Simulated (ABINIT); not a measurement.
# Beyond one shot: AgBr (Bromargyrite)

How far does self-consistency move the gap of AgBr (Bromargyrite)?

Method: PBE and many-body steps on it, plane waves, in ABINIT 10.8.3.

## 1. Set-up

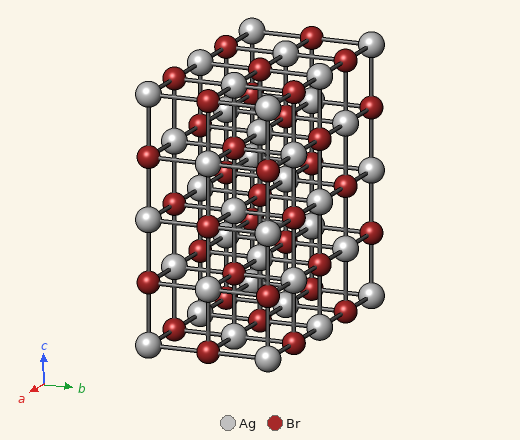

The starting structure, seen slightly off an axis (silver light grey, bromine red). 2×1×2 cells are drawn. This picture shows the conventional cell, with its axes. Some periodic images of atoms are drawn too.

The cell and positions come from the Crystallography Open Database and are kept as given unless a step says otherwise.

## 2. Empty states on the mesh, 4×4×4 mesh, 99 bands

This step: ABINIT 10.8.3; DFT, PBE, plane waves, norm-conserving pseudopotentials.

The sums over transitions need many empty states on a uniform mesh; this step solves for them.

Contents of run.abi:

```
acell 3*1.0 Angstrom
rprim 
  0.000000000000 2.887250000000 2.887250000000
  2.887250000000 0.000000000000 2.887250000000
  2.887250000000 2.887250000000 0.000000000000
ntypat 2
znucl 47 35
natom 2
typat 1 2
xred 
  0.000000000000 0.000000000000 0.000000000000
  0.500000000000 0.500000000000 0.500000000000
pp_dirpath "pseudos"
pseudos "Ag.upf, Br.upf"
ecut 37
ngkpt 4 4 4
nshiftk 1
shiftk 0 0 0
kptopt 1
chksymbreak 0
irdden 1
istwfk *1
nband 99
prtvol 0
optdriver 6
gwr_task "HDIAGO"
paral_kgb 0
occopt 1
indata_prefix "in"
outdata_prefix "out"
tmpdata_prefix "tmp"
```

On the command line:

```
OMP_NUM_THREADS=1 mpirun -n 8 abinit run.abi > log
```

Log:

```text
.Version 10.8.3 of ABINIT. v10.8.2 released Aug 2026.

 Symmetries : space group Fm -3 m (#225); Bravais cF (face-center cubic)
[... echo of the input left out ...]
== DATASET  1 ==================================================================
-   mpi_nproc: 8, omp_nthreads: 1 (-1 if OMP is not activated)

--- !DatasetInfo
iteration_state: {dtset: 1, }
dimensions: {natom: 2, nkpt: 8, mband: 99, nsppol: 1, nspinor: 1, nspden: 1, mpw: 3512, }
cutoff_energies: {ecut:  37.0, pawecutdg:  -1.0, }
[...]
Indirect band gap semiconductor
 Fundamental gap:     0.676 (eV)
   VBM:     4.662 (eV) at k: [ 5.0000E-01,  0.0000E+00,  0.0000E+00]
   CBM:     5.338 (eV) at k: [ 0.0000E+00,  0.0000E+00,  0.0000E+00]
 Direct gap:         2.544 (eV) at k: [ 0.0000E+00,  0.0000E+00,  0.0000E+00]

== END DATASET(S) ==============================================================
================================================================================

 -outvars: echo values of variables after computation  --------
           etotal      0.0000000000E+00
            nband          99
             nkpt           8
          spgroup         225
 [... the other variables as echoed above ...]

 Calculation completed.
```

Wall time 31 s (8 MPI ranks of Arm Neoverse V2, shared host); peak memory 5.7 GiB; 4.1 min of CPU time.

This step gave:

| Item | Value |
| --- | --- |
| gap | 0.6764 eV |
| k of the valence top | 0.5, 0, 0 |
| k of the conduction bottom | 0, 0, 0 |
| least direct gap | 2.544 eV |
| k points computed | 8 |
| lowest point of the top converged band, above the valence top | 72.4333 eV |

On this mesh the gap is 0.676 eV.

The density comes from a self-consistent run that is not shown.

## 3. Screening, 4×4×4 mesh, 91 bands, screening to 136.1 eV

The RPA dielectric matrix is built and inverted for each q.

This step: RPA screening on PBE, plane waves, norm-conserving pseudopotentials.

Changes to run.abi since step 2:

```diff
@@ -20,10 +20,11 @@
 chksymbreak 0
-irdden 1
 istwfk *1
-nband 99
-prtvol 0
-optdriver 6
-gwr_task "HDIAGO"
-paral_kgb 0
 occopt 1
+irdwfk 1
+optdriver 3
+nband 91
+ecuteps 5
+inclvkb 2
+awtr 1
+symchi 1
 indata_prefix "in"
```

Log:

```text
.Version 10.8.3 of ABINIT. v10.8.2 released Aug 2026.

 Symmetries : space group Fm -3 m (#225); Bravais cF (face-center cubic)
[... echo of the input left out ...]
== DATASET  1 ==================================================================
-   mpi_nproc: 8, omp_nthreads: 1 (-1 if OMP is not activated)

--- !DatasetInfo
iteration_state: {dtset: 1, }
dimensions: {natom: 2, nkpt: 8, mband: 91, nsppol: 1, nspinor: 1, nspden: 1, mpw: 3512, }
cutoff_energies: {ecut:  37.0, pawecutdg:  -1.0, }
electrons: {nelect:   2.60000000E+01, charge:   0.00000000E+00, occopt:   1.00000000E+00, tsmear:   1.00000000E-02, }

 SCREENING: Calculation of the susceptibility and dielectric matrices

 Based on a program developped by R.W. Godby, V. Olevano, G. Onida, and L. Reining.
 Incorporated in ABINIT by V. Olevano, G.-M. Rignanese, and M. Torrent.
.Using double precision arithmetic ; gwpc =  8

[... cell and pseudopotentials left out ...]
--------------------------------------------------------------------------------

 ==== K-mesh for the wavefunctions ====
 Number of points in the irreducible wedge :     8
[... list of points left out ...]
 Together with 48 symmetry operations and time-reversal symmetry
 yields    64 points in the full Brillouin Zone.

 ==== Q-mesh for the screening function ====
 Number of points in the irreducible wedge :     8
[... list of points left out ...]
 Together with 48 symmetry operations and time-reversal symmetry
 yields    64 points in the full Brillouin Zone.

 setmesh: FFT mesh size selected  =    30x   30x   30
          total number of points  =        27000

 vcoul_init : cutoff-mode = AUXILIARY_FUNCTION
 q-points for optical limit:   1
     1)      0.000010    0.000020    0.000030

- screening: taking advantage of time-reversal symmetry
- Maximum band index for partially occupied states nbvw = 13
- Remaining bands to be divided among processors   nbcw = 78
- Number of bands treated by each node ~9

 Number of electrons calculated from density =   26.0000; Expected =   26.0000
 average of density, n =  0.080038
 r_s =    1.4395
 omega_plasma =   27.2899 [eV]

 calculating chi0 at frequencies [eV] :
  1    0.000000E+00    0.000000E+00
  2    0.000000E+00    2.728993E+01

--------------------------------------------------------------------------------
  q-point number  1        q = ( 0.000000, 0.000000, 0.000000) [r.l.u.]
--------------------------------------------------------------------------------
[... chi0 elements left out ...]
 For q-point:  0.000010 0.000020 0.000030
  dielectric constant =   6.7310
  dielectric constant without local fields =   7.2662

  Average fulfillment of the sum rule on Im[epsilon] for q-point    1 :     62.69  [%]
[... wings left out ...]
  q-point number  2        q = ( 0.250000, 0.000000, 0.000000) [r.l.u.]
--------------------------------------------------------------------------------
[... chi0 elements left out ...]
  Average fulfillment of the sum rule on Im[epsilon] for q-point    2 :     76.87  [%]

 [... 6 further q-points ...]
```

The job ended after 11 s (8 MPI ranks; peak memory 1.4 GiB; 89 s of CPU time).

This step gave:

- ε∞ with local fields, on this mesh, along the program's q direction: 6.731
- the same without local fields: 7.266
- plasma frequency: 27.29 eV
- plane waves in the screening matrix: 169

Local fields lower ε∞ by 7 %. On a Γ-centred mesh this coarse the value itself is usually too large, while a short band sum pulls it down.

## 4. G0W0

The self-energy is evaluated for the states that the input lists, and the levels follow from it, in one-shot runs by the linearised quasiparticle equation.

This step: G0W0 on PBE, plane waves, norm-conserving pseudopotentials.

Changes to run.abi since step 3:

```diff
@@ -23,8 +23,17 @@
 irdwfk 1
-optdriver 3
+optdriver 4
 nband 91
+gwcalctyp 0
+ecutsigx 37
+symsigma 1
+nkptgw 2
+kptgw 
+  0.5000000000 0.0000000000 0.0000000000
+  0.0000000000 0.0000000000 0.0000000000
+bdgw 
+  12 15
+  11 17
 ecuteps 5
-inclvkb 2
-awtr 1
-symchi 1
+irdscr 1
+ppmodel 1
 indata_prefix "in"
```

Log:

```text
.Version 10.8.3 of ABINIT. v10.8.2 released Aug 2026.

 Symmetries : space group Fm -3 m (#225); Bravais cF (face-center cubic)
[... echo of the input left out ...]
== DATASET  1 ==================================================================
-   mpi_nproc: 8, omp_nthreads: 1 (-1 if OMP is not activated)

--- !DatasetInfo
iteration_state: {dtset: 1, }
dimensions: {natom: 2, nkpt: 8, mband: 91, nsppol: 1, nspinor: 1, nspden: 1, mpw: 3512, }
cutoff_energies: {ecut:  37.0, pawecutdg:  -1.0, }
electrons: {nelect:   2.60000000E+01, charge:   0.00000000E+00, occopt:   1.00000000E+00, tsmear:   1.00000000E-02, }

 SIGMA: Calculation of the GW corrections

 Based on a program developped by R.W. Godby, V. Olevano, G. Onida, and L. Reining.
 Incorporated in ABINIT by V. Olevano, G.-M. Rignanese, and M. Torrent.
.Using double precision arithmetic ; gwpc =  8

[... cell and pseudopotentials left out ...]
--------------------------------------------------------------------------------

 ==== K-mesh for the wavefunctions ====
 Number of points in the irreducible wedge :     8
[... list of points left out ...]
 Together with 48 symmetry operations and time-reversal symmetry
 yields    64 points in the full Brillouin Zone.

 ==== Q-mesh for screening function ====
 Number of points in the irreducible wedge :     8
[... list of points left out ...]
 Together with 48 symmetry operations and time-reversal symmetry
 yields    64 points in the full Brillouin Zone.

 vcoul_init : cutoff-mode = AUXILIARY_FUNCTION
 q-points for optical limit:   1
     1)      0.000010    0.000020    0.000030
 setmesh: FFT mesh size selected  =    45x   45x   45
          total number of points  =        91125

 Number of electrons calculated from density =   26.0000; Expected =   26.0000
 average of density, n =  0.080038
 r_s =    1.4395
 omega_plasma =   27.2899 [eV]

 === KS Band Gaps ===
  >>>> For spin  1
   Minimum direct gap =   2.5442 [eV], located at k-point      :   0.0000  0.0000  0.0000
   Fundamental gap    =   0.6764 [eV], Top of valence bands at :   0.5000  0.0000  0.0000
                                       Bottom of conduction at :   0.0000  0.0000  0.0000
 SIGMA fundamental parameters:
 PLASMON POLE MODEL  1
 number of plane-waves for SigmaX                 3479
 number of plane-waves for SigmaC and W            169
 number of plane-waves for wavefunctions          3479
 number of bands                                    91
 number of independent spin polarizations            1
 number of spinorial components                      1
 number of k-points in IBZ                           8
 number of q-points in IBZ                           8
 number of symmetry operations                      48
 number of k-points in BZ                           64
 number of q-points in BZ                           64
 number of frequencies for dSigma/dE                 9
 frequency step for dSigma/dE [eV]                0.25
 number of omega for Sigma on real axis              0
 max omega for Sigma on real axis  [eV]           0.00
 zcut for avoiding poles [eV]                     0.10

 EPSILON^-1 parameters (SCR file):
 dimension of the eps^-1 matrix on file            169
 dimension of the eps^-1 matrix used               169
 number of plane-waves for wavefunctions          3479
 number of bands                                    91
 number of q-points in IBZ                           8
 number of frequencies                               2
 number of real frequencies                          1
 number of imag frequencies                          1

 matrix elements of self-energy operator (all in [eV])

 Perturbative Calculation

--- !SelfEnergy_ee
iteration_state: {dtset: 1, }
kpoint     : [   0.500,    0.000,    0.000, ]
spin       : 1
KS_gap     :    3.789
QP_gap     :    4.517
Delta_QP_KS:    0.728
data: !SigmaeeData |
     Band     E0 <VxcDFT>   SigX SigC(E0)      Z dSigC/dE  Sig(E)    E-E0       E
       12   4.662 -19.756 -24.013   3.549   0.798  -0.253 -20.321  -0.565   4.097
       13   4.662 -19.756 -24.013   3.549   0.798  -0.253 -20.321  -0.565   4.097
       14   8.451  -8.729  -4.696  -3.837   0.832  -0.202  -8.566   0.163   8.614
       15  11.151 -13.263  -7.266  -4.893   0.798  -0.253 -12.382   0.882  12.033

--- !SelfEnergy_ee
iteration_state: {dtset: 1, }
kpoint     : [   0.000,    0.000,    0.000, ]
spin       : 1
KS_gap     :    2.544
QP_gap     :    3.645
Delta_QP_KS:    1.101
data: !SigmaeeData |
     Band     E0 <VxcDFT>   SigX SigC(E0)      Z dSigC/dE  Sig(E)    E-E0       E
       11   2.794 -13.189 -16.662   2.531   0.797  -0.254 -13.940  -0.751   2.043
       12   2.794 -13.189 -16.662   2.531   0.797  -0.254 -13.940  -0.751   2.043
       13   2.794 -13.189 -16.662   2.531   0.797  -0.254 -13.940  -0.751   2.043
       14   5.338 -10.519  -6.429  -3.666   0.826  -0.211 -10.169   0.350   5.688
       15  14.594 -11.297  -6.448  -4.234   0.817  -0.224 -10.794   0.503  15.097
       16  14.594 -11.297  -6.448  -4.234   0.817  -0.224 -10.794   0.503  15.097
       17  14.594 -11.297  -6.448  -4.234   0.817  -0.224 -10.794   0.503  15.097

== END DATASET(S) ==============================================================
================================================================================

 -outvars: echo values of variables after computation  --------
           etotal      0.0000000000E+00
            nband          91
             nkpt           8
          spgroup         225
 [... the other variables as echoed above ...]

 Calculation completed.
```

It took 4.2 s on 8 MPI ranks; peak memory 1.3 GiB.

Numbers from this step:

```yaml
g0w0_gap_on_the_points_computed: 1.591 eV
starting_gap_on_the_mesh: 0.6764 eV
k_of_the_valence_top: 0.5, 0, 0
k_of_the_conduction_bottom: 0, 0, 0
z_at_the_valence_top: 0.798
z_at_the_conduction_bottom: 0.826
least_direct_g0w0_gap_on_the_computed_points: 3.645 eV
```

The gap on the mesh goes from 0.68 eV to 1.59 eV, a correction of +0.91 eV.

## 5. QSGW, cycle 1

This step: QSGW on PBE, plane waves, norm-conserving pseudopotentials.

Changes to run.abi since step 4:

```diff
@@ -25,12 +25,24 @@
 nband 91
-gwcalctyp 0
+gwcalctyp 28
 ecutsigx 37
-symsigma 1
-nkptgw 2
+symsigma 0
+nkptgw 8
 kptgw 
+  0.0000000000 0.0000000000 0.0000000000
+  0.2500000000 0.0000000000 0.0000000000
   0.5000000000 0.0000000000 0.0000000000
-  0.0000000000 0.0000000000 0.0000000000
+  0.2500000000 0.2500000000 0.0000000000
+  0.5000000000 0.2500000000 0.0000000000
+  -0.2500000000 0.2500000000 0.0000000000
+  0.5000000000 0.5000000000 0.0000000000
+  -0.2500000000 0.5000000000 0.2500000000
 bdgw 
-  12 15
-  11 17
+  6 21
+  6 21
+  6 21
+  6 21
+  6 21
+  6 21
+  6 21
+  6 21
 ecuteps 5
```

Log:

```text
.Version 10.8.3 of ABINIT. v10.8.2 released Aug 2026.

 Symmetries : space group Fm -3 m (#225); Bravais cF (face-center cubic)
[... echo of the input left out ...]
== DATASET  1 ==================================================================
-   mpi_nproc: 8, omp_nthreads: 1 (-1 if OMP is not activated)

--- !DatasetInfo
iteration_state: {dtset: 1, }
dimensions: {natom: 2, nkpt: 8, mband: 91, nsppol: 1, nspinor: 1, nspden: 1, mpw: 3512, }
cutoff_energies: {ecut:  37.0, pawecutdg:  -1.0, }
electrons: {nelect:   2.60000000E+01, charge:   0.00000000E+00, occopt:   1.00000000E+00, tsmear:   1.00000000E-02, }

 SIGMA: Calculation of the GW corrections

 Based on a program developped by R.W. Godby, V. Olevano, G. Onida, and L. Reining.
 Incorporated in ABINIT by V. Olevano, G.-M. Rignanese, and M. Torrent.
.Using double precision arithmetic ; gwpc =  8

[... cell and pseudopotentials left out ...]
--------------------------------------------------------------------------------

 ==== K-mesh for the wavefunctions ====
 Number of points in the irreducible wedge :     8
[... list of points left out ...]
 Together with 48 symmetry operations and time-reversal symmetry
 yields    64 points in the full Brillouin Zone.

 ==== Q-mesh for screening function ====
 Number of points in the irreducible wedge :     8
[... list of points left out ...]
 Together with 48 symmetry operations and time-reversal symmetry
 yields    64 points in the full Brillouin Zone.

 vcoul_init : cutoff-mode = AUXILIARY_FUNCTION
 q-points for optical limit:   1
     1)      0.000010    0.000020    0.000030
 setmesh: FFT mesh size selected  =    45x   45x   45
          total number of points  =        91125

 Number of electrons calculated from density =   26.0000; Expected =   26.0000
[...]
spin       : 1
KS_gap     :    3.880
QP_gap     :    5.504
Delta_QP_KS:    1.624
data: !SigmaeeData |
     Band     E_DFT   <VxcDFT>   E(N-1)  <Hhartree>   SigX  SigC[E(N-1)]    Z     dSigC/dE  Sig[E(N)]  DeltaE  E(N)_pert E(N)_diago
[...]
--- !SelfEnergy_ee
iteration_state: {dtset: 1, }
kpoint     : [  -0.250,    0.500,    0.250, ]
spin       : 1
KS_gap     :    5.243
QP_gap     :    6.872
Delta_QP_KS:    1.629
data: !SigmaeeData |
     Band     E_DFT   <VxcDFT>   E(N-1)  <Hhartree>   SigX  SigC[E(N-1)]    Z     dSigC/dE  Sig[E(N)]  DeltaE  E(N)_pert E(N)_diago
[...]
20    19.547   -10.513    19.547    30.060    -4.454    -5.267     1.000     0.000    -9.721     0.792    20.339    20.339
       21    20.444   -12.150    20.444    32.593    -5.967    -5.359     1.000     0.000   -11.326     0.824    21.268    21.275

 New Fermi energy :        1.785376E-01 Ha ,    4.858254E+00 eV

 === QP Band Gaps ===
  >>>> For spin  1
   Minimum direct gap =   3.9096 [eV], located at k-point      :   0.0000  0.0000  0.0000
   Fundamental gap    =   1.8071 [eV], Top of valence bands at :   0.5000  0.0000  0.0000
                                       Bottom of conduction at :   0.0000  0.0000  0.0000

 writing QP data on file : out_QPS

 Convergence of QP corrections
 >>>>> For spin  1 <<<<<
.  kptgw no:  1; Maximum DeltaE = (   0.000   0.000) for band index:  1
.  kptgw no:  2; Maximum DeltaE = (   0.651   0.000) for band index:  3
.  kptgw no:  3; Maximum DeltaE = (   0.575   0.001) for band index:  1
[...]
.  kptgw no:  7; Maximum DeltaE = (   0.585  -0.000) for band index:  1
.  kptgw no:  8; Maximum DeltaE = (   0.682   0.004) for band index:  2

== END DATASET(S) ==============================================================
================================================================================

 -outvars: echo values of variables after computation  --------
           etotal      0.0000000000E+00
            nband          91
             nkpt           8
          spgroup         225
 [... the other variables as echoed above ...]

 Calculation completed.
```

Run time: 72 s. Hardware: 8 MPI ranks; peak memory 2.9 GiB.

This step gave:

```yaml
quasiparticle_gap_on_the_mesh: 1.807 eV
gap_of_the_density_functional_on_the_mesh: 0.6764 eV
k_of_the_valence_top: 0.5, 0, 0
k_of_the_conduction_bottom: 0, 0, 0
z_at_the_valence_top: 1
z_at_the_conduction_bottom: 1
least_direct_quasiparticle_gap_on_the_computed_points: 3.910 eV
```

Against G0W0 in ABINIT (4×4×4 mesh, 91 bands, screening to 136.1 eV, Godby-Needs plasmon pole), the gap moves by +0.216 eV.

(Part 1 of 3 ends here.)

[Paths, hosts, dates, memory and timing lines, banners, echoed tables and standing remarks are left out of the program output.]

[Logs are printed without paths, hosts, clocks, repeated set-up lines and the standing remarks that a program may print on its own settings, such as how far it seeks lower states.]

[Runs of the session that timed out or met a known fault of the program may be left out.]

[Hosts, paths, dates, database ids (printed as entryN), source tags and the programs' standing remarks are cut or masked in the printed files.]

[G0W0 gaps are taken among the corrected bands and points alone; a level outside them can change the order at an edge.]

[Where the unnamed code stands beside ABINIT at settings called matched, ABINIT's density can come from a denser mesh and the files from another edition; pairs whose starting gaps differed by over 0.03 eV were left out, so agreement reads better than it is.]
